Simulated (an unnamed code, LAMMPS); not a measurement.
# Glassy 61SiO2-13MgO-11CaO-15ZnO (mol %) (141 atoms): a short ab initio trajectory

How do the atoms of glassy 61SiO2-13MgO-11CaO-15ZnO (mol %) (141 atoms) move, and what local order do they keep?

Main program and level: unnamed code; Kohn-Sham DFT, PBE, PAW (set soft_2), plane waves.

### 1. Set-up

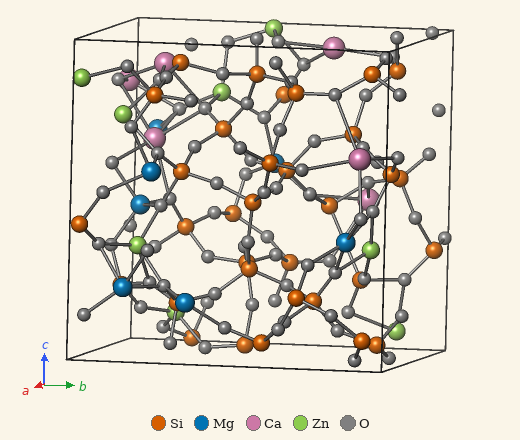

The cell as given, slightly off an axis (silicon orange, magnesium blue, calcium pink, zinc green, oxygen grey). Bonds to atoms that aren't drawn are left out. Some periodic images of atoms are drawn too.

The cell holds 141 atoms: 33 Si, 7 Mg, 6 Ca, 8 Zn and 87 O. Its edges and angles: a = 12.464 Å, b = 12.464 Å, c = 12.464 Å, α = 90.0°, β = 90.0°, γ = 90.0°. 141 atoms (33 Si, 7 Mg, 6 Ca, 8 Zn, 87 O) placed at random at 2.71 g/cm³, melted at 4000 K for 10 ps at fixed volume with the Morse and Coulomb pair potential with partial charges (Pedone, Malavasi, Menziani, Cormack and Segre, J. Phys. Chem. B 110, 11780 (2006)). Quenched from 4000 K to 300 K at 50 K/ps and fixed volume, held 10 ps at zero pressure.

Before any run, some limits are plain. The quench rate of 50 K/ps far exceeds what a furnace or splat quench reaches, so expect more defects and frozen-in strain than in a real sample. The starting topology of bonds comes from the classical model. Only the Γ point is sampled, in a cell whose shortest periodic width is 12 Å.

### 2. The classical run that made the cell

A classical potential supplies the starting structure, since it reaches far longer times than DFT.

This step: classical MD, Morse and Coulomb pair potential with partial charges (Pedone, Malavasi, Menziani, Cormack and Segre, J. Phys. Chem. B 110, 11780 (2006)) (LAMMPS 22 Jul 2025 - Update 4).

in.lmp

```
# melt-quench of Si33Mg7Ca6Zn8O87
units metal
atom_style charge
boundary p p p
region box block 0 12.5796 0 12.5796 0 12.5796
create_box 5 box
mass 1 28.0850   # Si
mass 2 24.3050   # Mg
mass 3 40.0780   # Ca
mass 4 65.3800   # Zn
mass 5 15.9990   # O
create_atoms 1 random 33 428233 NULL overlap 1.5 maxtry 2000
create_atoms 2 random 7 428240 NULL overlap 1.5 maxtry 2000
create_atoms 3 random 6 428247 NULL overlap 1.5 maxtry 2000
create_atoms 4 random 8 428254 NULL overlap 1.5 maxtry 2000
create_atoms 5 random 87 428261 NULL overlap 1.5 maxtry 2000
pair_style hybrid/overlay pedone 5.5 coul/long 8.0
pair_coeff * * coul/long
pair_coeff 1 5 pedone 0.340554 2.006700 2.100000 1   # Si-O
pair_coeff 2 5 pedone 0.038908 2.281000 2.586153 5   # Mg-O
pair_coeff 3 5 pedone 0.030211 2.241334 2.923245 5   # Ca-O
pair_coeff 4 5 pedone 0.001221 3.150679 2.851850 1   # Zn-O
pair_coeff 5 5 pedone 0.042395 1.379316 3.618701 22   # O-O
set type 1 charge 2.4
set type 2 charge 1.2
set type 3 charge 1.2
set type 4 charge 1.2
set type 5 charge -1.2
kspace_style pppm 1.0e-4
neigh_modify delay 0 every 1 check yes
thermo_style custom step time temp pe press density
thermo_modify norm yes
timestep 0.002
thermo 100
# [... 15 lines left out ...]
fix md all nvt temp 4000 300 0.2
run 37000 post no
unfix md
thermo 1666
fix md all npt temp 300 300 0.2 iso 0 0 2
run 5000 post no
unfix md
write_dump all custom glass.dump id type xs ys zs modify sort id
```

Run with:

```bash
$ lmp -in in.lmp -log none -nocite
```

Numbers of over 12 decimals in the logs are rounded to 6 here.

Output:

```text
LAMMPS (22 Jul 2025 - Update 4)
Created orthogonal box = (0 0 0) to (12.5796 12.5796 12.5796)
Created 33 atoms
Created 7 atoms
Created 6 atoms
Created 8 atoms
Created 87 atoms
PPPM initialization ...
  G vector (1/distance) = 0.3896435
  grid = 15 15 15
  estimated relative force accuracy = 3.9268827e-05
   Step          Time           Temp          PotEng         Press         Density
         0   0              0             -2.7183515      582246.79      2.7129845
        93   0.186          0             -14.661497     -16946.802      2.7129845
93 steps with 141 atoms
Minimization stats:
[... 18 lines left out ...]
[... 1 line left out ...]
5000 steps with 141 atoms
   Step          Time           Temp          PotEng         Press         Density
[... 12 lines left out ...]
37000 steps with 141 atoms
   Step          Time           Temp          PotEng         Press         Density
[... 1 line left out ...]
     43316   86.632         322.48255     -14.747413      863.11959      2.7726591
     44982   89.964         299.755       -14.749334     -7059.1605      2.7319283
     46648   93.296         306.83811     -14.754316     -5179.0434      2.7589754
     48000   96             304.36128     -14.755891     -2519.8639      2.7889701
5000 steps with 141 atoms
```

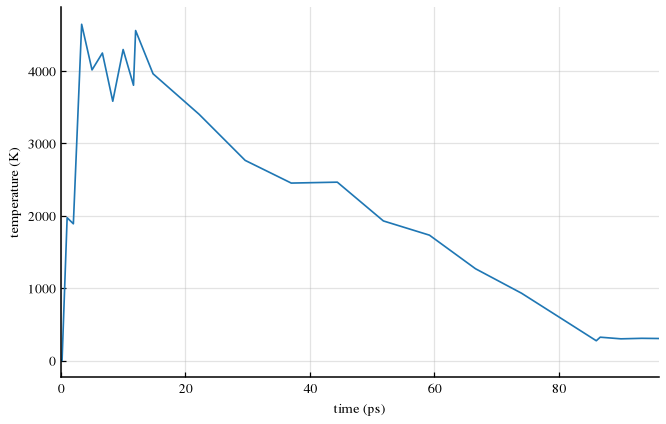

Temperature against time.

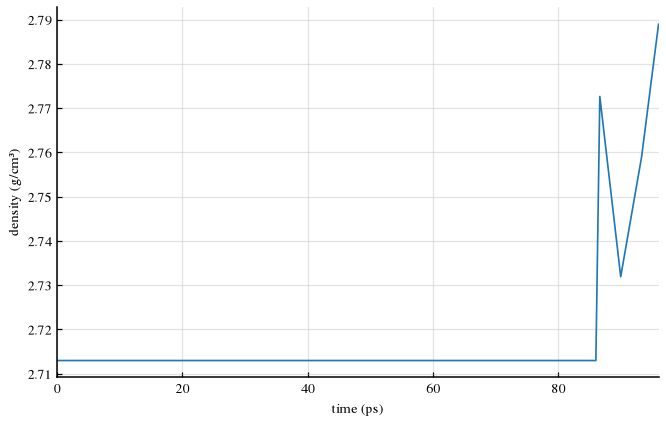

Density against time.

### 3. Single point at the start

A single point comes first, to see the forces before anything moves.

input.yaml

```yaml
crystal:
  lattice:
    - [12.4643, 0.0, 0.0]
    - [0.0, 12.4643, 0.0]
    - [0.0, 0.0, 12.4643]
  atoms:
    - { symbol: Si, position: [0.82854, 0.58245, 0.06382] }
    - { symbol: Si, position: [0.27528, 0.22162, 0.3747] }
    - { symbol: Si, position: [0.56083, 0.89459, 0.05101] }
    - { symbol: Si, position: [0.08571, 0.21185, 0.01513] }
    - { symbol: Si, position: [0.04893, 0.32502, 0.40453] }
    - { symbol: Si, position: [0.36864, 0.90017, 0.89366] }
    - { symbol: Si, position: [0.44925, 0.36872, 0.69761] }
    - { symbol: Si, position: [0.52762, 0.07236, 0.20574] }
    - { symbol: Si, position: [0.26036, 0.89462, 0.55035] }
    - { symbol: Si, position: [0.38622, 0.44118, 0.02185] }
    - { symbol: Si, position: [0.74545, 0.65595, 0.84082] }
    - { symbol: Si, position: [0.62467, 0.70289, 0.18507] }
    - { symbol: Si, position: [0.29707, 0.78548, 0.23181] }
    - { symbol: Si, position: [0.65854, 0.28106, 0.57543] }
    - { symbol: Si, position: [0.75792, 0.89868, 0.90945] }
    - { symbol: Si, position: [0.60268, 0.93577, 0.58822] }
    - { symbol: Si, position: [0.45523, 0.78219, 0.69674] }
    - { symbol: Si, position: [0.95063, 0.02052, 0.42099] }
    - { symbol: Si, position: [0.44418, 0.5718, 0.57542] }
    - { symbol: Si, position: [0.5666, 0.48523, 0.27364] }
    - { symbol: Si, position: [0.03326, 0.4749, 0.78036] }
    - { symbol: Si, position: [0.9372, 0.24623, 0.83201] }
    - { symbol: Si, position: [0.11741, 0.5231, 0.26424] }
    - { symbol: Si, position: [0.86473, 0.60296, 0.62822] }
    - { symbol: Si, position: [0.57488, 0.49637, 0.88206] }
    - { symbol: Si, position: [0.68793, 0.5157, 0.49053] }
    - { symbol: Si, position: [0.96571, 0.71704, 0.2183] }
    - { symbol: Si, position: [0.93638, 0.92312, 0.08993] }
    - { symbol: Si, position: [0.19705, 0.99611, 0.32622] }
    - { symbol: Si, position: [0.70554, 0.2789, 0.91874] }
    - { symbol: Si, position: [0.24546, 0.67008, 0.45568] }
    - { symbol: Si, position: [0.66875, 0.28029, 0.16678] }
    [... 103 atom lines left out ...]
    - { symbol: O, position: [0.14614, 0.58734, 0.47986] }
    - { symbol: O, position: [0.85012, 0.06247, 0.35479] }
    - { symbol: O, position: [0.00739, 0.96147, 0.74889] }
    - { symbol: O, position: [0.26184, 0.72703, 0.34085] }
    - { symbol: O, position: [0.18101, 0.13883, 0.05308] }
    - { symbol: O, position: [0.90991, 0.03352, 0.13603] }
kpoints:
  mp_grid: { grid: [1, 1, 1] }
hamiltonian:
  xc: pbe
scf:
  occupations: { method: fixed }
output:
  forces: true
  stress: true
```

Run with:

```bash
$ dft run input.yaml --threads 4 --pin off --max-ram 8192MiB --backend cpu --events-out ev --progress --plain --runs-dir out
```

Output:

```text
Engine: dft, aarch64-unknown-linux-gnu
Pseudopotentials: kind: paw
Pseudopotential: Si, paw, valence charge 4, recommended cutoff 420 eV (normal), Si.paw
Pseudopotential: Mg, paw, valence charge 10, recommended cutoff 420 eV (normal), Mg.paw
Pseudopotential: Ca, paw, valence charge 10, recommended cutoff 420 eV (normal), Ca.paw
Pseudopotential: Zn, paw, valence charge 12, recommended cutoff 420 eV (normal), Zn.paw
Pseudopotential: O, paw, valence charge 6, recommended cutoff 420 eV (normal), O.paw
Functional definition: PBE
  parameter kappa = 0.804
  parameter beta = 0.066725
  exchange = pbe_x(kappa = kappa, mu = beta*pi^2/3)
  correlation = pbe_c(beta = beta)
Crystal: 141 atoms, lattice volume = 1936.438 Å³
Basis set: ecut = 420 eV, 37705 PW (Γ), exchange–correlation on 180×180×180 points (8 copies of the dense FFT grid, shifted against one another)
Bands: 581, of which v1, the nominal top of the filled ones, is band 440 counted from 1 (439 counted from 0)
Symmetry: 1 space group operations
Space group: P1 (ITA 1), of the structure as read, at distance tolerance 1.2e-4 Å
k-points: 1
Non-local potential: Si, projectors of the file, l = 0: 2, l = 1: 2, l = 2: 2
Non-local potential: Mg, projectors of the file, l = 0: 3, l = 1: 2, l = 2: 1
Non-local potential: Ca, projectors of the file, l = 0: 3, l = 1: 2, l = 2: 2
Non-local potential: Zn, projectors of the file, l = 0: 2, l = 1: 2, l = 2: 3, l = 3: 1
Non-local potential: O, projectors of the file, l = 0: 2, l = 1: 2, l = 2: 1
PAW form: soft (Blöchl's): semilocal exchange-correlation on the pseudo side does not see the compensation charge
PAW one-centre angular grid: Si, 110 points (default); XC on 64 Gauss nodes
PAW one-centre angular grid: Mg, 110 points (default); XC on 64 Gauss nodes
PAW one-centre angular grid: Ca, 110 points (default); XC on 64 Gauss nodes
PAW one-centre angular grid: Zn, 590 points (default); XC on 64 Gauss nodes
PAW one-centre angular grid: O, 110 points (default); XC on 64 Gauss nodes
Initial density: superposition of atomic densities (neutral atoms: chi_scale 0, normalization atom), corrected by the library's trained network
Initial wavefunctions: pseudopotential atomic-orbital guess
Functional: x = pbe(κ = 0.804, μ = 0.219515), c = pbe(β = 0.066725)
SCF iter   1: F=—  HF=-121405.090531 eV  |F-HF|=—  |Δ(HF+E_count)|=         —  Δρ=2.06e-3  dr2=1.26e-1  ethr=1.77e-3  ⟨swp⟩=5.0  Hψ=1971  notcnv=0  defer=139
preconditioner: auto → Resta (q_TF=auto, 2.392 Å⁻¹)  ε∞=3.4  [insulator: Δε(μ)=2.793 eV  Ē_g=15.641 eV  n_scr=460 (ndim 8)  ℏωp=24.0 eV  f_vac=0.164  ε∞_Penn≈3.4]
SCF iter   2: F=—  HF=-121405.086617 eV  |F-HF|=—  |Δ(HF+E_count)|=   3.91e-3  Δρ=1.08e-3  dr2=3.47e-2  ethr=1.43e-5  ⟨swp⟩=3.0  Hψ=1026  notcnv=0  defer=139
SCF iter   3: F=—  HF=-121405.088047 eV  |F-HF|=—  |Δ(HF+E_count)|=   1.43e-3  Δρ=5.74e-4  dr2=9.61e-3  ethr=3.94e-6  ⟨swp⟩=3.0  Hψ=763  notcnv=0  defer=137
automatic band count: iteration 3 solves 579 bands in place of 581: the levels show a gap, and the empty bands left out lie too high to hold charge; the band table lists the bands solved (type scf.n_extra_bands for more)
SCF iter   4: F=—  HF=-121405.086697 eV  |F-HF|=—  |Δ(HF+E_count)|=   1.35e-3  Δρ=1.92e-4  dr2=9.07e-4  ethr=1.09e-6  ⟨swp⟩=2.0  Hψ=763  notcnv=0  defer=137
SCF iter   5: F=—  HF=-121405.086736 eV  |F-HF|=—  |Δ(HF+E_count)|=   3.82e-5  Δρ=1.35e-4  dr2=3.00e-4  ethr=1.03e-7  ⟨swp⟩=2.0  Hψ=880  notcnv=0  defer=137
SCF iter   6: F=—  HF=-121405.086684 eV  |F-HF|=—  |Δ(HF+E_count)|=   5.16e-5  Δρ=3.83e-5  dr2=2.69e-5  ethr=3.41e-8  ⟨swp⟩=2.0  Hψ=759  notcnv=0  defer=137
SCF iter   7: F=—  HF=-121405.091159 eV  |F-HF|=—  |Δ(HF+E_count)|=   4.48e-3  Δρ=1.82e-5  dr2=6.18e-6  ethr=3.06e-9  ⟨swp⟩=2.0  Hψ=1019  notcnv=0  defer=137
SCF iter   8: F=—  HF=-121405.091162 eV  |F-HF|=—  |Δ(HF+E_count)|=   2.74e-6  Δρ=8.00e-6  dr2=1.28e-6  ethr=7.02e-10  ⟨swp⟩=2.0  Hψ=777  notcnv=0  defer=137
SCF iter   9: F=—  HF=-121405.091163 eV  |F-HF|=—  |Δ(HF+E_count)|=   1.01e-6  Δρ=2.80e-6  dr2=1.62e-7  ethr=1.45e-10  ⟨swp⟩=2.0  Hψ=777  notcnv=0  defer=137
SCF iter  10: F=-121405.091163 eV  HF=-121405.091163 eV  |F-HF|=1.10e-8  |Δ(HF+E_count)|=   1.24e-7  Δρ=1.62e-6  dr2=4.42e-8  ethr=1.14e-11  ⟨swp⟩=4.0  Hψ=1862  notcnv=0
SCF 1 converged in 10 iterations: F = -121405.091163 eV  dr2 = 4.42e-8
  greatest PAW one-centre occupation: 1.000 electrons in one spin orbital (limit 2), on the Mg atom at site 37 (counted from 0), in its partial waves of l = 1
SCF converged after 10 iterations
Free energy (F): -121405.091163 eV
Harris-Foulkes:  -121405.091163 eV  (|F-HF|=1.10e-8)
Internal energy: -121405.091163 eV  (E = F + TS)
E sigma→0 (E₀):  -121405.091163 eV
Fermi energy:    4.264399 eV
--- Per-component energies (eV) ---
  E_band       = -5962.241059
  E_kinetic    = 20262.368908
  E_local      = -81866.946974  (includes V_loc(G=0)·N_el)
  E_nonlocal   = 11000.205329
  E_hartree    = 31640.770620
  E_xc         = -10432.514363
  E_vxc        = -11529.571602  (∫ρ·V_xc dr)
  E_paw        = -52617.132613  (= ΣΔE_a)
  E_vpaw       = -7110.041399  (= ΣTr[D̂ρ^β])
  E_aug_tail   = 0.218789  (compensation charges beyond the density's cutoff)
  E_ewald      = -39392.060858
  E_smearing   = -0.000000  (= −TS)
  E_closure    = -0.000000  (closes the sum)
  Σ components = -121405.091163   (vs F -121405.091163, Δ=0.00e0)
--- Forces (eV/Å), atoms counted from 1 ---
  atom   1  Si    -1.97051562     1.15120799     1.71037816
  atom   2  Si    -2.59446421     0.60179443    -0.10076110
  atom   3  Si    -0.90299530    -1.36324790     0.61487454
  atom   4  Si    -1.13243975     2.60193163     1.47379409
  atom   5  Si    -1.19190072     1.60386472     0.67780721
  atom   6  Si     1.88358336     1.79238089     1.46130862
  atom   7  Si     2.33959295     3.20439007    -1.07284503
  atom   8  Si    -0.93703604     1.05164142     0.93065953
  atom   9  Si     1.73451215    -2.98847316    -1.59932853
  atom  10  Si     1.14877739    -1.17778067     0.73362536
  atom  11  Si     1.44742034    -0.69472951     2.18597234
  atom  12  Si     2.44353453    -3.87891794    -1.08892192
  atom  13  Si     0.39923800     2.12181483     1.42815848
  atom  14  Si    -3.62263504     1.31335880    -0.95841756
[...]
atom 140  O      2.04700823    -1.62312711     0.04847608
  atom 141  O     -0.52994503     1.70427916     1.43846641
  max |Σ_I F_I| component: 6.91e-5 eV/Å
--- Stress (GPa, compression-positive) ---
        4.894156       1.700255       0.459843
        1.700254       4.592814       0.216325
        0.459843       0.216326       4.443425
  P = ⅓ Tr σ = 4.6435 GPa (46.435 kbar)
```

The job ended after 37 s (4 threads of Arm Neoverse V1, shared host; peak memory 2.9 GiB).

Numbers from this run:

| Quantity | Value |
| --- | --- |
| free energy | -121405.0912 eV |
| free energy per atom | -861.0290 eV/atom |
| SCF cycles | 10 |
| pressure | 4.643 GPa |
| r.m.s. force component | 1.44 eV/Å |
| longest force | 6.855 eV/Å |
| Fermi energy | 4.264 eV |

The r.m.s. force component of 1.4 eV/Å and the pressure of 4.6 GPa set the starting point.

Neighbours are counted within 2.12 Å (O-Si), 2.38 Å (O-Zn), 2.48 Å (O-Mg), 2.83 Å (O-Ca).

Length of the force by element and coordination:

```csv
element,coordination,atoms,mean length of the force (eV/Å),spread,least,most
Ca,all,6,0.791,0.367,0.314,1.32
Ca,4,3,0.824,0.393,0.353,1.32
Ca,5,1,1.12,0,1.12,1.12
Ca,6,2,0.578,0.264,0.314,0.842
Mg,all,7,1.10,0.660,0.120,2.21
Mg,3,1,2.21,0,2.21,2.21
Mg,4,4,0.766,0.515,0.120,1.49
Mg,5,2,1.21,0.380,0.833,1.59
O,all,87,2.03,1.12,0.381,5.32
O,2,48,1.98,1.01,0.472,4.82
O,3,31,2.01,1.19,0.381,5.32
O,4,8,2.39,1.41,0.778,5.02
Si,all,33,3.14,1.35,0.861,6.86
Zn,all,8,0.841,0.467,0.304,1.60
Zn,3,1,0.398,0,0.398,0.398
Zn,4,7,0.904,0.466,0.304,1.60
```

(Continued in part 2 of 3.)

[Logs are printed without paths, hosts, clocks, repeated set-up lines and the standing remarks that a program may print on its own settings, such as how far it seeks lower states.]

[Hosts, paths, dates, database ids (printed as entryN), source tags and the programs' standing remarks are cut or masked in the printed files.]
